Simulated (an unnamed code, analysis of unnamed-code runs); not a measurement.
# H_i (antibonding, by As) in AlAs (F-43m), charge 0, part 2 of 2

Aim: the structure, spin and electronic states of H_i (antibonding, by As) in AlAs (F-43m) with charge 0. The model is a cell of 54 host atoms with 1 H put in.

unnamed code; plane-wave PAW DFT, PBE; relaxation and single points of a defect supercell.

So far: The structure; Geometry, PBE.

### 3. Levels and charges at this geometry

Level of this step: plane-wave PAW DFT, PBE; single point of a neutral defect supercell on the structure relaxed with PBE; PAW set soft_1 (unnamed code).

Defect states can disperse in a cell of this size, so the energy is taken again at a 2×2×2 shifted mesh, on the relaxed structure. This run also reports how far each state near the gap is spread, and the spin density at the nuclei.

The sampling is now a 2×2×2 shifted mesh.

q0_M1.point/input.yaml

```yaml
crystal:
  checkpoint: "../q0_M1.relax_smeared.run"
  host: checkpoint
basis:
  ecutwfc: 420
  xc_grid: 2
hamiltonian:
  xc: pbe
  pseudopotentials: { kind: paw, paw: { folder: soft_1 } }
kpoints:
  mp_grid: { grid: [2, 2, 2], shift: [0.5, 0.5, 0.5] }
magnetization:
  spin_polarized: true
  initial_magnetization: 1
  spin_locking: { lock_magnetization: hard }
scf:
  occupations: { method: fermi_dirac, width: 0.01 }
  max_iter: 60
output:
  forces: true
  eigenvalues: true
  charged_corrections:
    epsilon: 9.51
    static_epsilon: 11.54
    defect_position: [0.468545, 0.468545, 0.261033]
  eigenstates: { localisation: true }
  populations: true
  efg: {}
  band_densities: [{ bands: [v1, v1] }, { bands: [c1, c1] }]
  write_density: true
  write_potential: true
  volumetric_format: npy
checkpoint:
  read: "../q0_M1.relax_smeared.run"
  write: "../q0_M1.point.run"
  compress: false
  write_wavefunctions: false
  write_every: 100000
```

Command:

```sh
$ dft run input.yaml --threads 4 --pin off --max-ram 7536MiB --backend cpu --events-out ev --progress --plain --runs-dir out
```

Numbers of over 12 decimals in the logs are rounded to 6 here.

The log of the run:

```text
[...]
crystal.checkpoint: the structure is that of <dir>, a `relax` run, at its step 6: its result, under pbe at a charge of 0 e; 55 atoms read, 0 with a starting moment; crystal.structure_sha256 for this input is
[...]
Crystal: 55 atoms, lattice volume = 1268.332 Å³
Basis set: ecut = 420 eV, 24933 PW (Γ), exchange–correlation on 180×180×180 points (8 copies of the dense FFT grid, shifted against one another)
Bands: 299, of which v1, the nominal top of the filled ones, is band 244 counted from 1 (243 counted from 0)
Symmetry: 1 space group operations
[...]
k-points: 4 of 8 (time reversal used)
[...]
Stability of the state it starts from, as read at its close in the collinear treatment: not read negative (Ritz values of 1 − χ₀K, real part plus size of imaginary part, from 1.0 to 1.3, by its mixing steps under no symmetry); [...]
Starting moments: Σ|m| = 1 μB on 55 of 55 sites; this step starts from the density that it was given
[...]
iter 1 solved again at ethr=1.13e-4 eV; its pass at ethr=3.10e-3 eV (dr2=5.49e-1 eV) is discarded
[...]
SCF iter   9: F=-145668.466702 eV  HF=-145668.466702 eV  |F-HF|=6.00e-9  |Δ(HF+E_count)|=   4.54e-9  Δρ=3.48e-7 (↑3.48e-7 ↓3.21e-7)  dr2=7.69e-9  dr2_m=1.85e-10  M=1.000 μB ∫|m|=1.077 μB  ethr=9.63e-12  ⟨swp⟩=8.1  Hψ=15222  notcnv=0
SCF 1 converged in 9 iterations: F = -145668.466702 eV  dr2 = 7.69e-9
[...]
SCF converged after 9 iterations
[...]
Magnetization: 1.0000 μB (244.0000 up, 243.0000 down)
Absolute magnetization: 1.0811 μB (∫|ρ↑−ρ↓|, with the PAW one-centre terms)
[...]
Per-site moments (μB) at R_I (Å): [(0.000354033, 1.022305), (0.000773535, 1.020728), (0.00103565, 1.021332), [... 52 left out ...]
Free energy (F): -145668.466702 eV
[...]
Internal energy: -145668.466702 eV  (E = F + TS)
E sigma→0 (E₀):  -145668.466702 eV
Fermi energy:    7.085130 (↑ 7.198682, ↓ 6.451853) eV
[...]
--- Forces (eV/Å), atoms counted from 1 ---
  atom   1  Al    -0.00993486    -0.01007361    -0.01372760
  atom   2  As     0.01098878     0.01103879    -0.03084720
  [... 23 atoms left out ...]
  atom  26  As    -0.08932358    -0.08949510    -0.06627699
  atom  27  Al     0.02782349     0.02787036    -0.09074872
  atom  28  As     0.36666375     0.36708980    -0.37149194
  [... 2 atoms left out ...]
  atom  31  Al    -0.00275864    -0.05979698    -0.00216233
  atom  32  As     0.07205968    -0.08946811     0.08921991
  atom  33  Al     0.08276797     0.01780984    -0.03469628
  [... 9 atoms left out ...]
  atom  43  Al    -0.06017534    -0.00280582    -0.00209932
  atom  44  As    -0.08958069     0.07196268     0.08931804
  atom  45  Al     0.01780346     0.08332173    -0.03471301
  [... 9 atoms left out ...]
  atom  55  H     -0.02504613    -0.02590669     0.04422163
  max |Σ_I F_I| component: 1.38e-5 eV/Å
--- PAW observables at the nuclei: V_zz in 10²¹ V/m², potentials from the cell's mean, atoms counted from 1 ---
  [... 50 lines on atoms farther from the defect left out ...]
  atom  26  As V_zz =    -1.789206   η = 0.4743   by run symmetry: allowed
            electrostatic potential = -4512.978670 V   contact ρ = 241349.450103 e/Å³   contact ρ_s (e/Å³): all electrons +0.192591, valence +0.192895
  atom  27  Al V_zz =    +0.789038   η = 0.2225   by run symmetry: allowed
[...]
atom  28  As V_zz =   +12.952252   η = 0.0388   by run symmetry: allowed
[...]
atom  31  Al V_zz =    -0.161848   η = 0.8117   by run symmetry: allowed
[...]
atom  32  As V_zz =    -2.028188   η = 0.3352   by run symmetry: allowed
[...]
atom  33  Al V_zz =    +0.740189   η = 0.3118   by run symmetry: allowed
[...]
atom  43  Al V_zz =    -0.162776   η = 0.8082   by run symmetry: allowed
[...]
atom  44  As V_zz =    -2.028054   η = 0.3359   by run symmetry: allowed
[...]
atom  45  Al V_zz =    +0.739779   η = 0.3103   by run symmetry: allowed
[...]
atom  55  H  V_zz =    +0.865092   η = 0.0001   by run symmetry: allowed
[...]
--- Band table (eV; the first three rows and the last of 8) ---
[...]
[... further k-points left out ...]
--- Löwdin populations: 55 sites ---
  site symbol       q [e]    m [muB]
     0     Al      2.6233     0.0009
     1     As     15.3256     0.0016
  [... 23 atoms left out ...]
    25     As     15.3182     0.0104
    26     Al      2.6236     0.0321
    27     As     15.1970     0.0065
  [... 2 atoms left out ...]
    30     Al      2.6239     0.0037
    31     As     15.3179     0.0116
    32     Al      2.6249     0.0321
  [... 9 atoms left out ...]
    42     Al      2.6239     0.0037
    43     As     15.3179     0.0116
    44     Al      2.6248     0.0322
  [... 9 atoms left out ...]
    54      H      1.0310     0.2274
  spilling = 0.002870 (of n_electrons = 487.000000)
--- Band densities, each state counted as filled ---
  window                                       electrons  max residual (eV)  cut levels
  bands: [v1, v1]                    1.000000 + 1.000000             2.0e-4           0
  bands: [c1, c1]                    1.000000 + 1.000000             4.4e-4           0
```

Run time: 5.6 min. Hardware: 4 threads of Arm Neoverse V2, shared host; peak memory 6.7 GiB; 22 min of CPU time.

Under PBE at a 2×2×2 shifted mesh the largest force component on this structure is 0.37 eV/Å, so it isn't at rest in these settings.

From eigenstates.tsv, first k-point; energies on the run's zero. The participation number counts the atoms that a state is spread over, of 55; bands count from 0.

| spin | band | energy (eV) | occupation | participation | largest share on | share |
| --- | --- | --- | --- | --- | --- | --- |
| down | 237 | 5.100 | 1.00 | 44.6 | As6 | 0.04 |
| down | 238 | 5.119 | 1.00 | 40.8 | As32 | 0.04 |
| down | 239 | 5.263 | 1.00 | 43.5 | As26 | 0.04 |
| down | 240 | 5.278 | 1.00 | 45.5 | As2 | 0.03 |
| down | 241 | 5.624 | 1.00 | 41.8 | As14 | 0.04 |
| down | 242 | 5.660 | 1.00 | 43.5 | As2 | 0.03 |
| down | 243 | 7.244 | 0.00 | 9.7 | Al29 | 0.24 |
| down | 244 | 7.744 | 0.00 | 49.3 | Al27 | 0.03 |
| down | 245 | 7.787 | 0.00 | 47.5 | Al3 | 0.03 |
| down | 246 | 7.789 | 0.00 | 48.9 | Al5 | 0.03 |
| down | 247 | 7.857 | 0.00 | 49.1 | Al25 | 0.03 |
| up | 238 | 5.111 | 1.00 | 40.9 | As32 | 0.04 |
| up | 239 | 5.251 | 1.00 | 43.2 | As54 | 0.04 |
| up | 240 | 5.271 | 1.00 | 45.5 | As2 | 0.03 |
| up | 241 | 5.608 | 1.00 | 41.2 | As14 | 0.04 |
| up | 242 | 5.654 | 1.00 | 43.4 | As8 | 0.03 |
| up | 243 | 6.683 | 1.00 | 8.1 | Al29 | 0.28 |
| up | 244 | 7.729 | 0.00 | 49.3 | Al27 | 0.03 |
| up | 245 | 7.767 | 0.00 | 48.1 | Al3 | 0.03 |
| up | 246 | 7.774 | 0.00 | 49.5 | Al5 | 0.03 |
| up | 247 | 7.842 | 0.00 | 49.7 | Al25 | 0.03 |
| up | 248 | 8.022 | 0.00 | 50.8 | Al1 | 0.03 |

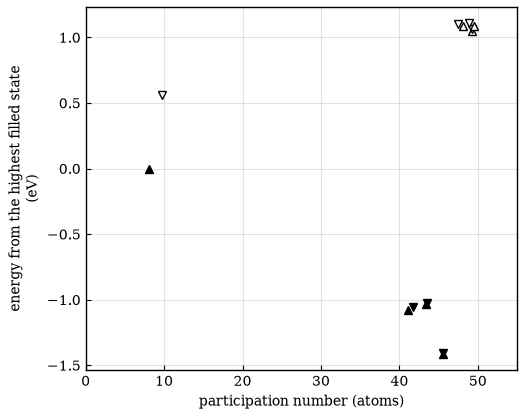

States next to the filling edge at the first k-point: energy against spread. Filled marks are occupied, open marks empty; triangles up and down are the spins.

Under PBE at the first k-point of a 2×2×2 shifted mesh, the highest filled state is spin up, spread over 8 of 55 atoms, and the lowest empty one, 0.56 eV above it, is spin down, spread over 10 of 55 atoms.

Valence electrons by atom (Löwdin), nearest atoms first, with the excess over far atoms of the same element, which can also hold differences between inequivalent host sites (the log counts sites from 0):

| atom | distance from the centre (Å) | electrons | excess |
| --- | --- | --- | --- |
| H55 | 0.52 | 1.031 | - |
| As28 | 1.11 | 15.197 | -0.127 |
| Al27 | 2.53 | 2.624 | 0.000 |
| Al45 | 2.53 | 2.625 | 0.001 |
| Al33 | 2.53 | 2.625 | 0.001 |
| As26 | 2.96 | 15.318 | -0.006 |
| As44 | 2.97 | 15.318 | -0.006 |
| As32 | 2.97 | 15.318 | -0.006 |

The largest moments in the atoms' spheres: Al29 0.12, H55 0.12, As12 0.01, As24 0.01, As30 0.01, Al45 0.01 μB.

Isotropic hyperfine couplings from the contact spin densities (Fermi contact term with core polarisation, no dipolar part), the largest:

| atom | isotope | distance from the centre (Å) | contact spin density (e/Å³) | A (MHz) |
| --- | --- | --- | --- | --- |
| Al29 | 27Al | 4.04 | 2.69 | 464.4 |
| H55 | 1H | 0.52 | 0.542 | 359.1 |
| As28 | 75As | 1.11 | 2.02 | 230.2 |
| Al45 | 27Al | 2.53 | 0.442 | 76.4 |
| Al33 | 27Al | 2.53 | 0.441 | 76.2 |
| Al27 | 27Al | 2.53 | 0.437 | 75.4 |
| As12 | 75As | 5.37 | 0.584 | 66.5 |
| As24 | 75As | 5.37 | 0.583 | 66.4 |
| As30 | 75As | 5.37 | 0.519 | 59.0 |
| Al7 | 27Al | 5.37 | 0.215 | 37.1 |

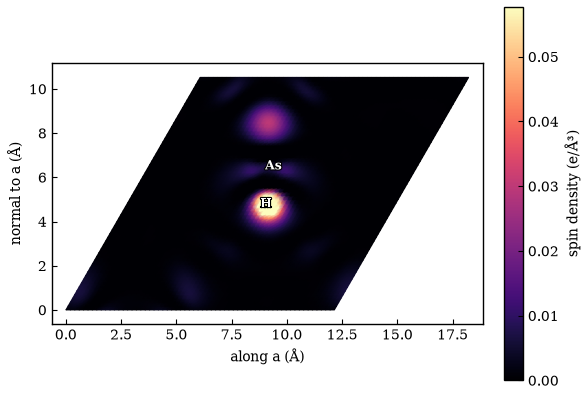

Spin density in the ac plane at fractional y = 0.469, through the centre, with atoms of As and H within 0.45 Å of it.

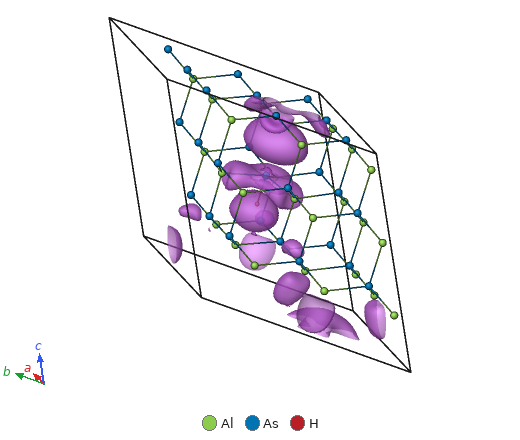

Surface of spin density = 0.0035 e/Å³, which holds about 70 % of the integral of its size. H lies hidden behind other atoms in this view.

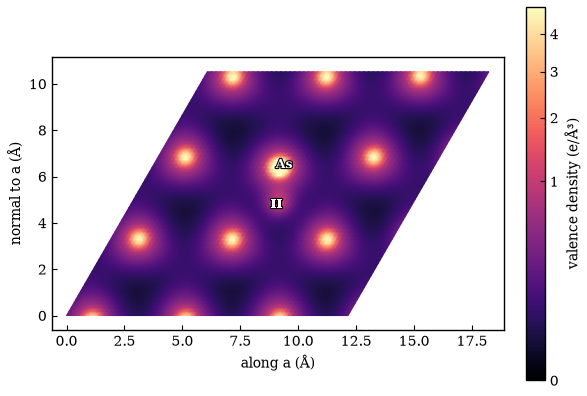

Valence density in the ac plane at fractional y = 0.469, through the centre, with atoms of As and H within 0.45 Å of it. It is the smooth field of the valence electrons, not physical close to the nuclei. The colour scale is stretched toward low values.

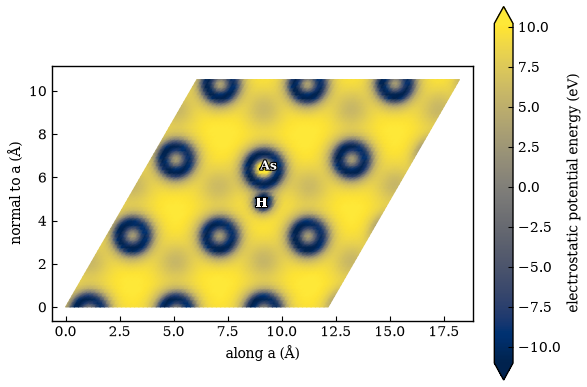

Electrostatic potential energy in the ac plane at fractional y = 0.469, through the centre, with atoms of As and H within 0.45 Å of it. With pseudopotentials it is smooth inside the atoms' cores, unlike the true potential.

### 4. What came out

| Property | Result |
| --- | --- |
| charge | 0 |
| total moment | 1.00 μB, locked in the input |
| energy gained in the first finished relaxation of this state as set up | 1.18 eV, from the start as set up |
| largest displacement from the places given at the start | 0.51 Å |
| neighbours of H55 | As 1.62, As 2.69, As 2.69, As 2.69, Al 2.71, Al 2.72, Al 2.72 Å |
| highest filled state at the first k-point | spin up, spread over 8 of 55 atoms |
| lowest empty state at the first k-point | 0.56 eV above it, spin down, spread over 10 of 55 atoms |

In words: At charge 0 the cell relaxes by 1.18 eV from its start (a figure that depends in part on that start) in its first finished relaxation; after the last one (PBE) atoms stand up to 0.51 Å from the places given at the start; at the first k-point the highest filled state is spread over 8 of 55 atoms and the lowest empty one lies 0.56 eV above it. place-levels (PBE) holds charge 0 at 1 μB, and puts (+1/0) at 0.86 eV above the valence top, with a gap of 1.50 eV. The energy fell by 1.181 eV from the randomly displaced start; against the sites as typed, H55 ends farthest off, by 0.51 Å, once the mean shift is taken out. What this leaves open: PBE makes the gap too small and tends to spread out bound carriers; force components of up to 0.37 eV/Å remain in a run at the final settings.

[Logs are printed without paths, hosts, clocks, repeated set-up lines and the standing remarks that a program may print on its own settings, such as how far it seeks lower states.]

[Hosts, paths, dates, database ids (printed as entryN), source tags and the programs' standing remarks are cut or masked in the printed files.]

[A defect's name tells the site on which it was built; relaxed atoms can leave that site.]

[For some hosts the program warned that the k-mesh of the response run may be too coarse for force constants and the static dielectric constant; such warnings are not shown here.]
